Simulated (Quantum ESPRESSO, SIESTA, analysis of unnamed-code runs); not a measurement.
# GaN (P6_3mc):Se_N, a ladder of methods on one cell (SIESTA)

Question: at which Fermi levels does Se_N in GaN (P6_3mc) change its charge, and how much of the answer depends on the k-points? The model is a cell of 72 host atoms with 1 N taken out and 1 Se put in.

Calculated with SIESTA 5.4.2; SIESTA numerical-orbital DFT, PBEsol, DZP basis, PseudoDojo 0.4.1 potentials converted to PSML; charged supercells in a uniform background, point-charge correction with alignment at far sites.

Experimental background.

“Thermoelectric Properties of GaN with Carrier Concentration Modulation: An Experimental and Theoretical Investigation” (2020, arxiv:2008.11387) quotes from earlier work for GaN, wurtzite (bulk crystal): band gap (direct gap at Gamma, literature experimental value) 3.4 eV [Rounded literature gap quoted in passing in the theory part; sample, method and …].

## 1. Set-up

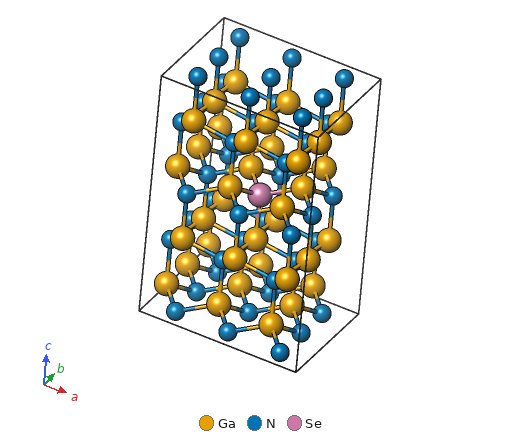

The starting structure, seen slightly off an axis (gallium orange, nitrogen blue, selenium pink). Some periodic images of atoms are drawn too.

The cell holds 72 atoms: 36 Ga, 35 N and 1 Se. Cell: a = 9.608 Å, b = 9.608 Å, c = 10.426 Å, α = 90.0°, β = 90.0°, γ = 120.0°. It derives from GaN (space group P6_3mc). Nearest the centre at fractional (0.556, 0.444, 0.438): Se35 at 0.00 Å, Ga34 at 1.96 Å, Ga26 at 1.96 Å, Ga58 at 1.96 Å, Ga33 at 1.97 Å, N36 at 3.20 Å, N40 at 3.20 Å, N60 at 3.20 Å.

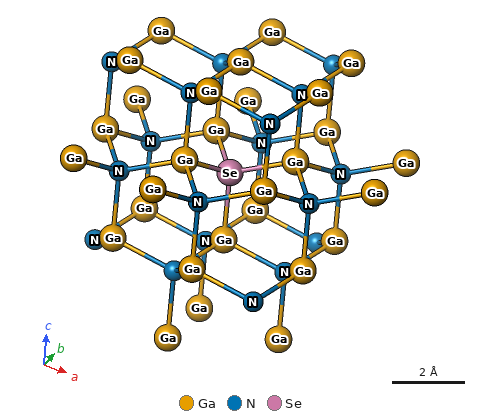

The atoms within 5 Å of the centre.

As a file:

```xyz
72
Lattice="9.6085 -0.0017 0.0000 -4.8057 8.3203 0.0000 0.0000 0.0000 10.4264" Properties=species:S:1:pos:R:3 pbc="T T T"
Ga    1.6011    0.9242    2.6012
Ga   -0.0002    1.8487    5.2078
N     1.6011    0.9242    4.5663
N    -0.0002    1.8487    1.9597
Ga    1.6011    0.9242    7.8144
Ga   -0.0002    1.8487   10.4210
N     1.6011    0.9242    9.7795
N    -0.0002    1.8487    7.1729
Ga   -0.0008    3.6976    2.6012
Ga   -1.6021    4.6221    5.2078
N    -0.0008    3.6976    4.5663
N    -1.6021    4.6221    1.9597
Ga   -0.0008    3.6976    7.8144
Ga   -1.6021    4.6221   10.4210
N    -0.0008    3.6976    9.7795
N    -1.6021    4.6221    7.1729
Ga   -1.6027    6.4711    2.6012
Ga   -3.2040    7.3955    5.2078
N    -1.6027    6.4711    4.5663
N    -3.2040    7.3955    1.9597
Ga   -1.6027    6.4711    7.8144
Ga   -3.2040    7.3955   10.4210
N    -1.6027    6.4711    9.7795
N    -3.2040    7.3955    7.1729
Ga    4.8039    0.9236    2.6012
Ga    3.2027    1.8481    5.2078
N     4.8039    0.9236    4.5663
N     3.2027    1.8481    1.9597
Ga    4.8039    0.9236    7.8144
Ga    3.2027    1.8481   10.4210
N     4.8039    0.9236    9.7795
N     3.2027    1.8481    7.1729
Ga    3.2020    3.6971    2.6012
Ga    1.6008    4.6215    5.2078
Se    3.2020    3.6971    4.5663
N     1.6008    4.6215    1.9597
Ga    3.2020    3.6971    7.8144
Ga    1.6008    4.6215   10.4210
N     3.2020    3.6971    9.7795
N     1.6008    4.6215    7.1729
Ga    1.6001    6.4705    2.6012
Ga   -0.0012    7.3950    5.2078
N     1.6001    6.4705    4.5663
N    -0.0012    7.3950    1.9597
Ga    1.6001    6.4705    7.8144
Ga   -0.0012    7.3950   10.4210
N     1.6001    6.4705    9.7795
N    -0.0012    7.3950    7.1729
Ga    8.0067    0.9231    2.6012
Ga    6.4055    1.8475    5.2078
N     8.0067    0.9230    4.5663
N     6.4055    1.8475    1.9597
Ga    8.0067    0.9231    7.8144
Ga    6.4055    1.8475   10.4210
N     8.0067    0.9230    9.7795
N     6.4055    1.8475    7.1729
Ga    6.4048    3.6965    2.6012
Ga    4.8036    4.6210    5.2078
N     6.4048    3.6965    4.5663
N     4.8036    4.6210    1.9597
Ga    6.4048    3.6965    7.8144
Ga    4.8036    4.6210   10.4210
N     6.4048    3.6965    9.7795
N     4.8036    4.6210    7.1729
Ga    4.8029    6.4699    2.6012
Ga    3.2017    7.3944    5.2078
N     4.8029    6.4699    4.5663
N     3.2017    7.3944    1.9597
Ga    4.8029    6.4699    7.8144
Ga    3.2017    7.3944   10.4210
N     4.8029    6.4699    9.7795
N     3.2017    7.3944    7.1729
```

The host's dielectric constants go in as inputs: (5.90, 5.90, 6.09) for the electrons alone, (10.22, 10.22, 11.31) with the ions, from a response run on this crystal (DFPT, PBEsol, Quantum ESPRESSO) at that run's own cell.

The cell's shortest repeat is 9.6 Å.

The primitive cell was relaxed at this level beforehand, to 46.30 Å³.

The defect-free supercell was relaxed beforehand, from displaced atoms: they ended at most 0.01 Å from the sites they started about, so the symmetric structure holds.

## 2. Band edges

Levels are counted from the valence top, which comes from the unit cell, dense mesh; the energy of the host comes from the defect-free supercell at the defects' own k-points, so that the host's part of the sampling error cancels.

host.fdf

```
SystemName                      GaN
SystemLabel                     host
NumberOfSpecies                 2
NumberOfAtoms                   4
%block ChemicalSpeciesLabel
  1   31 Ga
  2    7 N
%endblock ChemicalSpeciesLabel
LatticeConstant                 1.0 Ang
%block LatticeVectors
     3.202819000    -0.000573000     0.000000000
    -1.601906000     2.773436000     0.000000000
     0.000000000     0.000000000     5.213207000
%endblock LatticeVectors
AtomicCoordinatesFormat         Fractional
%block AtomicCoordinatesAndAtomicSpecies
     0.666630562     0.333369142     0.498961580  1
     0.333369438     0.666630858     0.998961484  1
     0.666630874     0.333369142     0.875909972  2
     0.333369126     0.666630858     0.375910068  2
%endblock AtomicCoordinatesAndAtomicSpecies
%block kgrid.MonkhorstPack
   12   0   0  0.00
    0  12   0  0.00
    0   0   6  0.00
%endblock kgrid.MonkhorstPack
XC.Functional                   GGA
XC.Authors                      PBEsol
PAO.BasisSize                   DZP
PAO.EnergyShift                 0.005 Ry
Mesh.Cutoff                     300 Ry
OccupationFunction              FD
ElectronicTemperature           0.01 eV
MaxSCFIterations                150
SCF.MustConverge                true
SCF.Mixer.Method                Pulay
SCF.Mixer.Weight                0.2
SCF.Mixer.History               10
SCF.DM.Tolerance                1.0e-4
SCF.H.Tolerance                 1.0e-3 eV
WriteForces                     true
Charge.Mulliken                 end
```

Launch:

```
$ OMP_NUM_THREADS=1 siesta host.fdf > host.out
```

Output:

```text
Version         : 5.4.2

                           ***********************
                           *  WELCOME TO SIESTA  *
                           ***********************

[...]
reinit: Reading from file host.fdf

reinit: -----------------------------------------------------------------------
reinit: System Name: GaN
reinit: -----------------------------------------------------------------------
reinit: System Label: host
reinit: -----------------------------------------------------------------------

initatom: Reading input for the pseudopotentials and atomic orbitals ----------
Species number:   1 Atomic number:   31 Label: Ga
Species number:   2 Atomic number:    7 Label: N

[... pseudopotential checks and orbital generation ...]

prinput: Basis input

PAO.BasisType split

%block ChemicalSpeciesLabel
    1   31 Ga                      # Species index, atomic number, species label
    2    7 N                       # Species index, atomic number, species label
%endblock ChemicalSpeciesLabel

%block PAO.Basis                 # Define Basis set
# WARNING: This information might be incomplete!
[...]
(Free)E + p*V (eV/cell)    -4718.4940
Target enthalpy (eV/cell)    -4718.4957
[...]
siesta: Final energy (eV):
siesta:  Band Struct. =    -601.886200
siesta:       Kinetic =    3796.423809
siesta:       Hartree =    1186.711170
siesta:         Exch. =   -1214.545394
siesta:         Corr. =     -78.577134
siesta:   Exch.-corr. =   -1293.122527
siesta:  Ion-electron =   -5855.252930
siesta:       Ion-ion =   -2553.255197
siesta:         Total =   -4718.495676
siesta:         Fermi =      -5.456980
[...]
siesta: Stress tensor (static) (eV/Ang**3):
siesta:    -0.000373    0.000314   -0.000000
siesta:     0.000314   -0.000011    0.000000
siesta:    -0.000000    0.000000    0.000276
[...]
siesta: Cell volume =         46.303160 Ang**3
[...]
siesta: Pressure (static):
siesta:                Solid            Molecule  Units
siesta:           0.00000039          0.00000048  Ry/Bohr**3
siesta:           0.00003586          0.00004448  eV/Ang**3
siesta:           0.05745533          0.07125881  kBar
[...]
mulliken: Qtot =       36.000

Mulliken Atomic Populations:
Atom #   charge [q] valence [e]  Species
     1     0.911995   12.088005  Ga
     2     0.911995   12.088005  Ga
     3    -0.911995    5.911995  N
     4    -0.911995    5.911995  N
 Total     0.000000

Job completed
```

Run time: 63 s. Hardware: 1 MPI rank of Arm Neoverse V1, shared host; peak memory 0.25 GiB.

The gap at this level is 1.79 eV.

Test of the sampling: at one point at (¼, ¼, ¼) the host's energy lies 25 meV an atom below its value on the primitive cell's dense mesh, a warning that formation energies at this sampling may be off by tenths of an eV.

(Part 1 of 3 ends here.)

[Logs are printed without paths, hosts, clocks, repeated set-up lines and the standing remarks that a program may print on its own settings, such as how far it seeks lower states.]

[Hosts, paths, dates, database ids (printed as entryN), source tags and the programs' standing remarks are cut or masked in the printed files.]

[For some hosts the program warned that the k-mesh of the response run may be too coarse for force constants and the static dielectric constant; such warnings are not shown here.]

[Charge tables in the logs are Mulliken or Hirshfeld populations, whose sizes and signs can differ; where basis functions stand at a vacancy, SIESTA counts their charge against the missing atom's valence.]

[In relaxation paths of CP2K, step 0 can be the structure after the first move, since the trajectory file begins there, and the last row can be the final structure solved once more.]

[This study's Quantum ESPRESSO runs used version 7.5.]
